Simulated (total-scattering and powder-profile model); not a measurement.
# How small crystallites broaden the lines of CaMgAsO₄F

CaMgAsO₄F, monoclinic, space group C2/c (No. 15); a = 6.681 Å, b = 8.950 Å, c = 7.047 Å and β = 113.1°. The lines were simulated for Cu Kα₁ radiation with everything equal but the crystallites: large ones, ones of 100 nm and 12 nm, and ones with a microstrain of 0.2 %. The left panel shows the shape that the simulation gives one line, without its neighbours; the right one shows the widths of all lines.

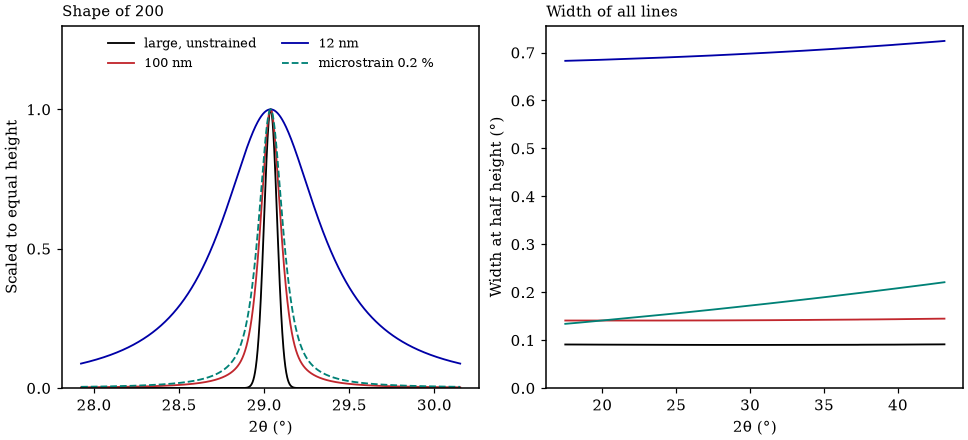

(200) at 29.0° is 0.090° wide for large, unstrained crystallites, which is the instrument's share, and 0.696° for crystallites of 12 nm. Scherrer's formula D = 0.9λ/(β cos θ), with the difference of 0.606° as β, gives 13.5 nm against the 12 nm put in; the two widths don't simply add, since the instrument's part is Gaussian and that of the size Lorentzian. Microstrain, a spread of the lattice constants, broadens lines by 4ε tan θ and so acts most at high angles (0.134° to 0.221° wide over this range at 0.2 %), while the size broadens them by 1/cos θ, nearly evenly at low angles. That difference tells the two apart.
